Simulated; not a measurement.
**Geometry relaxation of Pt (part 1 of 2)**

Pt (2 atoms in the cell), computed with DFT PBE, scalar-relativistic, plane waves, PAW, no spin polarisation.

The structure was made by swapping elements on the sites of another compound; it need not be a known phase. It belongs to a series of runs on one base structure; here: Au -> Pt on all its sites, cell and atoms relaxed. Figures and captions count atoms from 1; the log counts them from 0 in places.

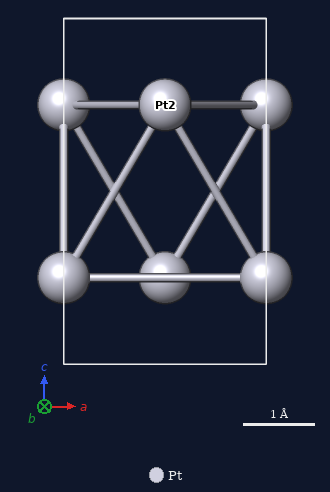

**Figure 1.** The structure as given in the input (ball-and-stick view of the cell 2 times as large as that of the calculation, set on its symmetry axes, along the b axis; atoms are numbered from 1 in the order of the input). Near neighbours in the crystal (not all of them lie inside the picture): Pt has 12 Pt at 2.87 to 2.97 Å.

**Input file**
```yaml
crystal:
  lattice:
    - [1.4327106737, -2.5703810372, 0.0]
    - [1.4327106737, 2.5703810372, 0.0]
    - [0.0, 0.0, 4.8921328847]
  atoms:
    - { symbol: Pt, position: [0.6639514451, 0.3360485549, 0.25] }
    - { symbol: Pt, position: [0.3360485549, 0.6639514451, 0.75] }
basis:
  ecutwfc: 420
kpoints:
  mp_grid: { grid: [8, 8, 4] }
hamiltonian:
  xc: pbe
scf:
  occupations: { method: gaussian, width: 0.1 }
output:
  forces: true
  stress: true
  eigenvalues: true
relax:
  adjacent_minimum: "off"
  f_tol: 0.05
  max_steps: 60
  cell: { stress_tol: 0.5 }
```

Launch command:
```bash
dft run input.yaml --threads 1 --pin off --max-ram 2560MiB --backend cpu --events-out ev --progress --plain --runs-dir out
```

**Output**
```
Engine: dft, x86_64-unknown-linux-gnu
Pseudopotentials: kind: paw
Pseudopotential: Pt, paw, valence charge 18, recommended cutoff 420 eV (normal), Pt.paw
Functional definition: PBE
  parameter kappa = 0.804
  parameter beta = 0.06672455060314922
  exchange = pbe_x(kappa = kappa, mu = beta*pi^2/3)
  correlation = pbe_c(beta = beta)
Crystal: 2 atoms, lattice volume = 36.032 Å³
Basis set: ecut = 420 eV, 701 PW (Γ), exchange–correlation on 40×40×72 points (8 copies of the dense FFT grid, shifted against one another)
Bands: 22, of which v1, the nominal top of the filled ones, is band 18 counted from 1 (17 counted from 0)
Symmetry: 8 space group operations
Space group: Cmcm (ITA 63), of the structure as read, at distance tolerance 3.3e-5 Å
k-points: 63 of 256
Non-local potential: Pt, projectors of the file, l = 0: 3, l = 1: 2, l = 2: 2, l = 3: 1
PAW form: soft (Blöchl's): semilocal exchange-correlation on the pseudo side does not see the compensation charge
PAW one-centre angular grid: Pt, 590 points (default); XC on 64 Gauss nodes
Initial density: superposition of atomic densities (neutral atoms: chi_scale 0, normalization atom), corrected by the library's trained network
Initial wavefunctions: pseudopotential atomic-orbital guess
Functional: x = pbe(κ = 0.804, μ = 0.2195149727645171), c = pbe(β = 0.06672455060314922)
SCF iter   1: F=—  HF=-25045.500060 eV  |F-HF|=—  |Δ(HF+E_count)|=         —  Δρ=5.01e-3  dr2=2.88e-3  ethr=1.77e-3  ⟨swp⟩=4.8  Hψ=5226  notcnv=0
preconditioner: auto → Kerker (q_TF=auto, 2.728 Å⁻¹)  [metal: Δε(μ)=0.010 eV  Ē_g=7.865 eV  σ=0.100 eV  W_gap=0.05  n_scr=10 (ndim 8)  ℏωp=27.7 eV  f_vac=0.000  D(μ)=5.62/eV (n_scr^D=98)]
SCF iter   2: F=—  HF=-25045.501845 eV  |F-HF|=—  |Δ(HF+E_count)|=   1.79e-3  Δρ=2.44e-3  dr2=6.94e-4  ethr=8.01e-6  ⟨swp⟩=2.1  Hψ=2481  notcnv=0
SCF iter   3: F=—  HF=-25045.502260 eV  |F-HF|=—  |Δ(HF+E_count)|=   4.15e-4  Δρ=4.45e-4  dr2=2.51e-5  ethr=1.93e-6  ⟨swp⟩=2.0  Hψ=1951  notcnv=0
SCF iter   4: F=—  HF=-25045.502307 eV  |F-HF|=—  |Δ(HF+E_count)|=   4.72e-5  Δρ=5.29e-5  dr2=5.36e-7  ethr=6.97e-8  ⟨swp⟩=2.0  Hψ=1962  notcnv=0
iter 5 did not close the SCF: its close was put off for the readings that it lacked (scf_convergence_deferred on its scf_iter line)
SCF iter   5: F=-25045.502308 eV  HF=-25045.502308 eV  |F-HF|=4.31e-9  |Δ(HF+E_count)|=   4.68e-7  Δρ=1.47e-5  dr2=6.36e-8  ethr=1.49e-9  ⟨swp⟩=2.3  Hψ=2183  notcnv=0
SCF iter   6: F=-25045.502308 eV  HF=-25045.502308 eV  |F-HF|=4.40e-10  |Δ(HF+E_count)|=   6.64e-9  Δρ=4.01e-6  dr2=4.78e-9  ethr=1.77e-10  ⟨swp⟩=2.0  Hψ=4342  notcnv=0
SCF 1 converged in 6 iterations: F = -25045.502308 eV  dr2 = 4.78e-9
  greatest PAW one-centre occupation: 1.000 electrons in one spin orbital (limit 2), on the Pt atom at site 1 (counted from 0), in its partial waves of l = 0
relax step   1: F+E_penalty+E_count = -25045.50230790 eV  Δ(F+E_penalty+E_count) = +0.000e0 eV  max|allowed force component| = 6.739e-3 eV/Å  Δτ_max = 0.0000 Å  P = -22.429 GPa  Ω = 36.032 Å³  (6 SCF iters, dr2 threshold 1.00e-7 eV, accepted)
Crystal: 2 atoms, lattice volume = 31.590 Å³
Basis set: ecut = 420 eV, 615 PW (Γ), exchange–correlation on 40×40×72 points (8 copies of the dense FFT grid, shifted against one another)
Initial density: handed on by an earlier stage of this run
Initial wavefunctions: those handed on with the density
iter 1 solved again at ethr=7.99e-5 eV; its pass at ethr=3.10e-3 eV (dr2=2.88e-2 eV) is discarded
SCF iter   1: F=—  HF=-25045.886286 eV  |F-HF|=—  |Δ(HF+E_count)|=         —  Δρ=1.04e-2  dr2=2.85e-2  ethr=7.99e-5  ⟨swp⟩=1.0  Hψ=6998  notcnv=0
preconditioner: auto → Kerker (q_TF=auto, 2.788 Å⁻¹)  [metal: Δε(μ)=0.019 eV  Ē_g=8.991 eV  σ=0.100 eV  W_gap=0.11  n_scr=10 (ndim 8)  ℏωp=29.5 eV  f_vac=0.000  D(μ)=4.36/eV (n_scr^D=66)]
SCF iter   2: F=—  HF=-25045.880939 eV  |F-HF|=—  |Δ(HF+E_count)|=   5.35e-3  Δρ=5.99e-3  dr2=8.83e-3  ethr=7.91e-5  ⟨swp⟩=1.0  Hψ=1386  notcnv=0
SCF iter   3: F=—  HF=-25045.879150 eV  |F-HF|=—  |Δ(HF+E_count)|=   1.79e-3  Δρ=8.85e-4  dr2=1.17e-4  ethr=2.45e-5  ⟨swp⟩=2.0  Hψ=1939  notcnv=0
SCF iter   4: F=—  HF=-25045.879181 eV  |F-HF|=—  |Δ(HF+E_count)|=   3.13e-5  Δρ=1.66e-4  dr2=6.21e-6  ethr=3.24e-7  ⟨swp⟩=2.4  Hψ=2382  notcnv=0
SCF iter   5: F=—  HF=-25045.879182 eV  |F-HF|=—  |Δ(HF+E_count)|=   7.34e-7  Δρ=4.99e-5  dr2=5.50e-7  ethr=1.72e-8  ⟨swp⟩=2.3  Hψ=2147  notcnv=0
SCF iter   6: F=-25045.879182 eV  HF=-25045.879182 eV  |F-HF|=1.16e-9  |Δ(HF+E_count)|=   1.22e-7  Δρ=1.28e-5  dr2=3.43e-8  ethr=5.56e-10  ⟨swp⟩=4.7  Hψ=5101  notcnv=0
SCF 2 converged in 6 iterations: F = -25045.879182 eV  dr2 = 3.43e-8
relax step   2: F+E_penalty+E_count = -25045.87918198 eV  Δ(F+E_penalty+E_count) = -3.769e-1 eV  max|allowed force component| = 2.095e-2 eV/Å  Δτ_max = 0.0008 Å  P = -0.693 GPa  Ω = 31.590 Å³  energy of the carried Pulay correction = +1.539e-3 eV  (6 SCF iters, dr2 threshold 2.00e-7 eV, accepted)
Crystal: 2 atoms, lattice volume = 31.408 Å³
Basis set: ecut = 420 eV, 611 PW (Γ), exchange–correlation on 40×40×72 points (8 copies of the dense FFT grid, shifted against one another)
iter 1 solved again at ethr=2.53e-6 eV; its pass at ethr=3.10e-3 eV (dr2=9.11e-4 eV) is discarded
SCF iter   1: F=—  HF=-25045.886562 eV  |F-HF|=—  |Δ(HF+E_count)|=         —  Δρ=2.90e-3  dr2=7.16e-4  ethr=2.53e-6  ⟨swp⟩=2.0  Hψ=8013  notcnv=0
preconditioner: auto → Kerker (q_TF=auto, 2.791 Å⁻¹)  [metal: Δε(μ)=0.014 eV  Ē_g=9.030 eV  σ=0.100 eV  W_gap=0.08  n_scr=10 (ndim 8)  ℏωp=29.6 eV  f_vac=0.000  D(μ)=4.30/eV (n_scr^D=66)]
SCF iter   2: F=—  HF=-25045.886423 eV  |F-HF|=—  |Δ(HF+E_count)|=   1.39e-4  Δρ=1.39e-3  dr2=1.67e-4  ethr=1.99e-6  ⟨swp⟩=1.0  Hψ=1386  notcnv=0
SCF iter   3: F=—  HF=-25045.886387 eV  |F-HF|=—  |Δ(HF+E_count)|=   3.60e-5  Δρ=1.64e-4  dr2=3.69e-6  ethr=4.65e-7  ⟨swp⟩=2.0  Hψ=2342  notcnv=0
iter 4 did not close the SCF: its close was put off for the readings that it lacked (scf_convergence_deferred on its scf_iter line)
SCF iter   4: F=-25045.886388 eV  HF=-25045.886388 eV  |F-HF|=1.29e-8  |Δ(HF+E_count)|=   1.44e-7  Δρ=2.55e-5  dr2=1.19e-7  ethr=1.03e-8  ⟨swp⟩=2.7  Hψ=2140  notcnv=0
iter 5 did not close the SCF: its close was put off for the readings that it lacked (scf_convergence_deferred on its scf_iter line)
SCF iter   5: F=-25045.886388 eV  HF=-25045.886388 eV  |F-HF|=1.85e-9  |Δ(HF+E_count)|=   1.36e-9  Δρ=5.75e-6  dr2=6.51e-9  ethr=3.31e-10  ⟨swp⟩=2.1  Hψ=2323  notcnv=0
SCF iter   6: F=-25045.886388 eV  HF=-25045.886388 eV  |F-HF|=2.55e-11  |Δ(HF+E_count)|=  5.64e-10  Δρ=1.01e-6  dr2=2.33e-10  ethr=1.81e-11  ⟨swp⟩=1.0  Hψ=3928  notcnv=0
SCF 3 converged in 6 iterations: F = -25045.886388 eV  dr2 = 2.33e-10
relax step   3: F+E_penalty+E_count = -25045.88638762 eV  Δ(F+E_penalty+E_count) = -7.206e-3 eV  max|allowed force component| = 3.445e-3 eV/Å  Δτ_max = 0.0020 Å  P = +0.696 GPa  Ω = 31.408 Å³  energy of the carried Pulay correction = +1.605e-3 eV  (6 SCF iters, dr2 threshold 2.00e-7 eV, accepted)
Crystal: 2 atoms, lattice volume = 31.528 Å³
Basis set: ecut = 420 eV, 603 PW (Γ), exchange–correlation on 40×40×72 points (8 copies of the dense FFT grid, shifted against one another)
iter 1 solved again at ethr=7.47e-7 eV; its pass at ethr=3.10e-3 eV (dr2=2.69e-4 eV) is discarded
SCF iter   1: F=—  HF=-25045.887167 eV  |F-HF|=—  |Δ(HF+E_count)|=         —  Δρ=1.64e-3  dr2=2.71e-4  ethr=7.47e-7  ⟨swp⟩=2.0  Hψ=7897  notcnv=0
preconditioner: auto → Kerker (q_TF=auto, 2.789 Å⁻¹)  [metal: Δε(μ)=0.039 eV  Ē_g=8.979 eV  σ=0.100 eV  W_gap=0.21  n_scr=10 (ndim 8)  ℏωp=29.6 eV  f_vac=0.000  D(μ)=4.32/eV (n_scr^D=66)]
SCF iter   2: F=—  HF=-25045.887120 eV  |F-HF|=—  |Δ(HF+E_count)|=   4.76e-5  Δρ=8.40e-4  dr2=7.76e-5  ethr=7.47e-7  ⟨swp⟩=1.0  Hψ=1386  notcnv=0
SCF iter   3: F=—  HF=-25045.887094 eV  |F-HF|=—  |Δ(HF+E_count)|=   2.63e-5  Δρ=8.88e-5  dr2=1.66e-6  ethr=2.16e-7  ⟨swp⟩=2.3  Hψ=2069  notcnv=0
iter 4 did not close the SCF: its close was put off for the readings that it lacked (scf_convergence_deferred on its scf_iter line)
SCF iter   4: F=-25045.887093 eV  HF=-25045.887093 eV  |F-HF|=5.54e-9  |Δ(HF+E_count)|=   2.10e-7  Δρ=1.47e-5  dr2=2.40e-8  ethr=4.62e-9  ⟨swp⟩=2.0  Hψ=2014  notcnv=0
iter 5 did not close the SCF: its close was put off for the readings that it lacked (scf_convergence_deferred on its scf_iter line)
SCF iter   5: F=-25045.887093 eV  HF=-25045.887093 eV  |F-HF|=9.46e-11  |Δ(HF+E_count)|=   7.26e-9  Δρ=2.76e-6  dr2=1.74e-9  ethr=6.67e-11  ⟨swp⟩=2.2  Hψ=2516  notcnv=0
SCF iter   6: F=-25045.887093 eV  HF=-25045.887093 eV  |F-HF|=2.18e-11  |Δ(HF+E_count)|=  2.11e-10  Δρ=8.04e-7  dr2=1.33e-10  ethr=4.83e-12  ⟨swp⟩=1.0  Hψ=3670  notcnv=0
SCF 4 converged in 6 iterations: F = -25045.887093 eV  dr2 = 1.33e-10
relax step   4: F+E_penalty+E_count = -25045.88709333 eV  Δ(F+E_penalty+E_count) = -7.057e-4 eV  max|allowed force component| = 5.078e-5 eV/Å  Δτ_max = 0.0063 Å  P = -0.173 GPa  Ω = 31.528 Å³  energy of the carried Pulay correction = +1.561e-3 eV  (6 SCF iters, dr2 threshold 2.00e-7 eV, accepted)
Basis set: ecut = 420 eV, 603 PW (Γ), exchange–correlation on 40×40×64 points (8 copies of the dense FFT grid, shifted against one another)
Initial wavefunctions: pseudopotential atomic-orbital guess (no wavefunctions were taken with the density)
iter 1 solved again at ethr=2.19e-8 eV; its pass at ethr=3.10e-3 eV (dr2=7.89e-6 eV) is discarded
SCF iter   1: F=—  HF=-25045.885149 eV  |F-HF|=—  |Δ(HF+E_count)|=         —  Δρ=4.03e-4  dr2=8.06e-6  ethr=2.19e-8  ⟨swp⟩=3.0  Hψ=9023  notcnv=0
preconditioner: auto → Kerker (q_TF=auto, 2.789 Å⁻¹)  [metal: Δε(μ)=0.040 eV  Ē_g=8.979 eV  σ=0.100 eV  W_gap=0.22  n_scr=10 (ndim 8)  ℏωp=29.6 eV  f_vac=0.000  D(μ)=4.32/eV (n_scr^D=66)]
SCF iter   2: F=—  HF=-25045.885136 eV  |F-HF|=—  |Δ(HF+E_count)|=   1.33e-5  Δρ=2.11e-4  dr2=2.08e-6  ethr=2.19e-8  ⟨swp⟩=1.0  Hψ=1386  notcnv=0
SCF iter   3: F=—  HF=-25045.885129 eV  |F-HF|=—  |Δ(HF+E_count)|=   6.63e-6  Δρ=1.10e-5  dr2=7.79e-9  ethr=5.77e-9  ⟨swp⟩=3.0  Hψ=2528  notcnv=0
iter 4 did not close the SCF: its close was put off for the readings that it lacked (scf_convergence_deferred on its scf_iter line)
SCF iter   4: F=-25045.885129 eV  HF=-25045.885129 eV  |F-HF|=1.60e-10  |Δ(HF+E_count)|=   9.82e-9  Δρ=1.57e-6  dr2=2.58e-10  ethr=2.16e-11  ⟨swp⟩=2.0  Hψ=1889  notcnv=0
iter 5 did not close the SCF: its close was put off for the readings that it lacked (scf_convergence_deferred on its scf_iter line)
SCF iter   5: F=-25045.885129 eV  HF=-25045.885129 eV  |F-HF|=1.09e-11  |Δ(HF+E_count)|=  2.00e-10  Δρ=2.72e-7  dr2=1.84e-11  ethr=1.00e-12  ⟨swp⟩=2.0  Hψ=2262  notcnv=0
SCF iter   6: F=-25045.885129 eV  HF=-25045.885129 eV  |F-HF|=1.46e-11  |Δ(HF+E_count)|=  1.09e-11  Δρ=4.12e-8  dr2=2.72e-13  ethr=1.00e-12  ⟨swp⟩=1.8  Hψ=3210  notcnv=0
SCF 5 converged in 6 iterations: F = -25045.885129 eV  dr2 = 2.72e-13
relax step   5: F+E_penalty+E_count = -25045.88512946 eV  Δ(F+E_penalty+E_count) = +1.964e-3 eV  max|allowed force component| = 1.975e-5 eV/Å  Δτ_max = 0.0000 Å  P = -0.155 GPa  Ω = 31.528 Å³  stress off target by 1.69e-1 GPa  SCF on the basis re-selected at this cell (its energy is not comparable with the rows above)  (6 SCF iters)
```

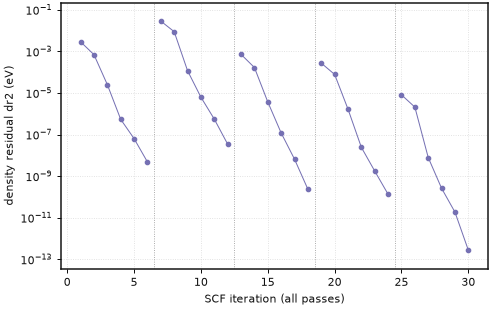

**Figure 2.** Convergence of the self-consistent field: density residual dr2 against the SCF iteration. The dotted lines part the SCF passes of the relaxation: geometry steps, rejected trials and re-solves on a re-selected basis. The 5 passes take 6 iterations each, 30 in all.

The PBE cell relaxation behind this (2 atoms in its input) needed 12 s of wall time on one thread of Intel Xeon Platinum 8259CL (Skylake/Cascade Lake), with a peak memory of 0.4 GiB. The host was shared with other jobs. The program was a development build.
